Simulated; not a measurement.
# FeNi: parallel and opposed starts, part 2 of 2

Aim: find out whether FeNi carries moments, and which collinear order costs least.

Plane-wave spin-polarised DFT; first run at r²SCAN; each input names its own settings.

So far, largest site moment (μB): step 2 (run 1 (ferro ++)) 2.94; step 3 (start 2: antiferro q=(0,0,1/2) +−+−) 2.92.

## Step 4: Run 3 (antiferro q=(0,1/2,0) +−+−)

Level of this step: r²SCAN; plane-wave spin-polarised DFT, collinear, default PAW files, self-consistent single point.

A self-consistent run from these starting moments shows which magnetic state they lead to.

This order needs a doubled cell of 4 atoms.

This run holds the same structure in another cell (b 2.448 → 4.895 Å, c 7.899 → 3.949 Å).

input.yaml reads:

```yaml
crystal:
  lattice:
    - [1.437016, -1.981312, 0.0]
    - [2.874032, 3.962624, 0.0]
    - [0.0, 0.0, 3.949288]
  atoms:
    - { symbol: Fe, position: [0.0, 0.0, 0.0], spin: 2.8 }
    - { symbol: Fe, position: [0.0, 0.5, 0.0], spin: -2.8 }
    - { symbol: Ni, position: [0.5, 0.25, 0.5], spin: 1.0 }
    - { symbol: Ni, position: [0.5, 0.75, 0.5], spin: -1.0 }
magnetization:
  spin_polarized: true
kpoints:
  mp_grid: { grid: [16, 8, 10] }
hamiltonian:
  xc: r2scan
scf:
  occupations: { method: fermi_dirac, width: 0.1 }
  lower_state_search: "off"
checkpoint:
  write: ground.run
  compress: false
  write_wavefunctions: false
  write_every: 100000
```

Command:

```bash
$ dft run input.yaml --threads 2 --pin off --max-ram 5120MiB --backend cpu --events-out ev --progress --plain --runs-dir out
```

Numbers of over 12 decimals in the logs are rounded to 6 here.

Output:

```text
[...]
Crystal: 4 atoms, lattice volume = 44.977 Å³
Basis set: ecut = 500 eV, 1163 PW (Γ), exchange–correlation on 72×144×120 points (64 copies of the dense FFT grid, shifted against one another)
Bands: 46, of which v1, the nominal top of the filled ones, is band 34 counted from 1 (33 counted from 0)
Symmetry: 2 space group operations
[...]
Absolute magnetization: 6.1971 μB (∫|ρ↑−ρ↓|, with the PAW one-centre terms)
[...]
Per-site moments (μB) at R_I (Å): [(2.874140, 1.007398), (-2.874140, 1.007398), (1.1243979924150617e-5, 1.007398), (-1.1243979924144455e-5, 1.007398)]
Free energy (F): -20661.778276 eV
[...]
Internal energy: -20661.636075 eV  (E = F + TS)
E sigma→0 (E₀):  -20661.707176 eV
Entropy (-TS):   -0.142201 eV (-35.550 meV/atom)
Fermi energy:    18.302508 eV
[...]
[key lines of the parts left out:]
SCF converged after 23 iterations
Magnetization: 0.0000 μB (34.0000 up, 34.0000 down)
```

It took 3.2 min on 2 threads of Arm Neoverse V1, shared host; peak memory 1.3 GiB.

Site moment by atom:

| atom | site moment (μB) |
| --- | --- |
| Fe1 | 2.87 |
| Fe2 | -2.87 |
| Ni3 | 0.00 |
| Ni4 | 0.00 |

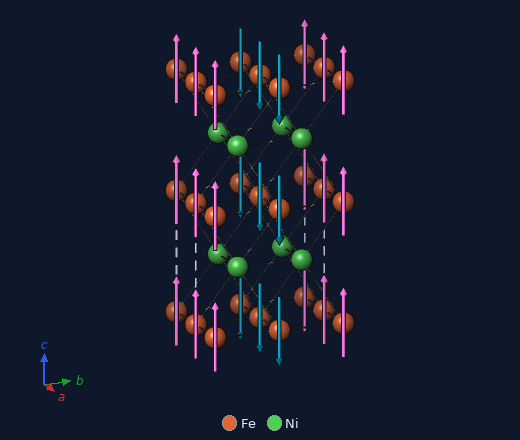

Site moment as arrows, the longest 2.87 μB. Up and down stand for the sign. Arrows give size and sign along the axis of quantisation, drawn up and down the page. The two directions have two colours. 2×1×2 cells are drawn. Some periodic images of atoms are drawn too.

The run ends antiferromagnetic, with moments up to 2.87 μB; some typed moments fell under 0.15 μB, 183 meV an atom above the first run in free energy.

## Step 5: Order 4, typed as antiferro q=(1/2,1/2,0) +−+−

A self-consistent run from these starting moments shows which magnetic state they lead to.

The cell is doubled to 4 atoms to hold this order.

This run holds the same structure in another cell (a 2.448 → 4.895 Å, b 4.895 → 2.874 Å, γ 108.1 → 54.0°).

input.yaml, the sections that differ from step 4:

```yaml
crystal:
  lattice:
    - [2.874032, -3.962624, 0.0]
    - [2.874032, 0.0, 0.0]
    - [0.0, 0.0, 3.949288]
  atoms:
    - { symbol: Fe, position: [0.0, 0.0, 0.0], spin: 2.8 }
    - { symbol: Fe, position: [0.5, 0.0, 0.0], spin: -2.8 }
    - { symbol: Ni, position: [0.0, 0.5, 0.5], spin: 1.0 }
    - { symbol: Ni, position: [0.5, 0.5, 0.5], spin: -1.0 }
kpoints:
  mp_grid: { grid: [8, 16, 10] }
# magnetization, hamiltonian, scf, checkpoint: as in step 4
```

Output:

```text
[...]
Crystal: 4 atoms, lattice volume = 44.977 Å³
Basis set: ecut = 500 eV, 1135 PW (Γ), exchange–correlation on 144×96×120 points (64 copies of the dense FFT grid, shifted against one another)
Bands: 46, of which v1, the nominal top of the filled ones, is band 34 counted from 1 (33 counted from 0)
Symmetry: 8 space group operations
[...]
k-points: 246 of 1280
[...]
Absolute magnetization: 6.9370 μB (∫|ρ↑−ρ↓|, with the PAW one-centre terms)
[...]
Per-site moments (μB) at R_I (Å): [(2.723497, 1.007398), (-2.723497, 1.007398), (0.588488, 1.007398), (-0.588488, 1.007398)]
Free energy (F): -20661.497324 eV
[...]
Internal energy: -20661.355068 eV  (E = F + TS)
E sigma→0 (E₀):  -20661.426196 eV
Entropy (-TS):   -0.142256 eV (-35.564 meV/atom)
Fermi energy:    18.413732 eV
[...]
[key lines of the parts left out:]
SCF converged after 23 iterations
Magnetization: 0.0000 μB (34.0000 up, 34.0000 down)
```

It took 70 s on 2 threads; peak memory 1 GiB.

The run ends antiferromagnetic, with moments up to 2.72 μB, 253 meV an atom above the first run in free energy.

## Step 6: The states side by side

Lowest of the starts tried; no proof of the ground state; «order kept» is no where a typed moment turned over or fell under 0.15 μB. Ranking, by row:

| typed order | final state | order kept | energy over the lowest (meV an atom) | energy (meV a magnetic atom) | largest moment (μB) | net moment (μB a cell) | atoms |
| --- | --- | --- | --- | --- | --- | --- | --- |
| ferro ++ | ferromagnetic | yes | 0 | 0 | 2.94 | 3.565 | 2 |
| antiferro q=(0,0,1/2) +-+- | antiferromagnetic | no | 98.83 | 98.83 | 2.925 | 0 | 4 |
| antiferro q=(0,1/2,0) +-+- | antiferromagnetic | no | 182.6 | 182.6 | 2.874 | 0 | 4 |
| antiferro q=(1/2,1/2,0) +-+- | antiferromagnetic | yes | 252.8 | 252.8 | 2.724 | 0 | 4 |

## Step 7: Outcome

| Property | Result |
| --- | --- |
| lowest state found | ferromagnetic (typed ferro ++) |
| largest site moment in that state | 2.94 μB |
| net moment a cell in that state | 3.57 μB |
| next state | antiferromagnetic, 98.8 meV a magnetic atom higher |

What this shows: Of the runs that finished, the ferromagnetic state from the start «ferro ++» lies lowest, with moments up to 2.94 μB, 99 meV a magnetic atom below the next, an antiferromagnetic state. 2 of 4 starts lost or turned typed moments, so their energies belong to the state reached, not the one typed.

**Limits.** Only free energies at a smearing of 0.1 eV are compared; with states at the Fermi level the differences shift at zero width. Only 4 distinct end states were reached, which is no proof of the ground state: further patterns and wavevectors are not in the ranking. The cell is a computed entry of a database, at its computed volume; whether it is the phase that this substance takes at low temperature was not checked, so the results belong to this structure alone. The program's own search for lower states was off in the run that this rests on.

[Logs and program files are shortened in this print: banners, set-up blocks, solver, clock and traceback lines can be left out without a mark of their own.]

[Logs are printed without paths, hosts, clocks, repeated set-up lines and the standing remarks that a program may print on its own settings, such as how far it seeks lower states.]

[Hosts, paths, dates, database ids (printed as entryN), source tags and the programs' standing remarks are cut or masked in the printed files.]

[Where a cell is said to come from a database of computed structures, the database is the Materials Project.]
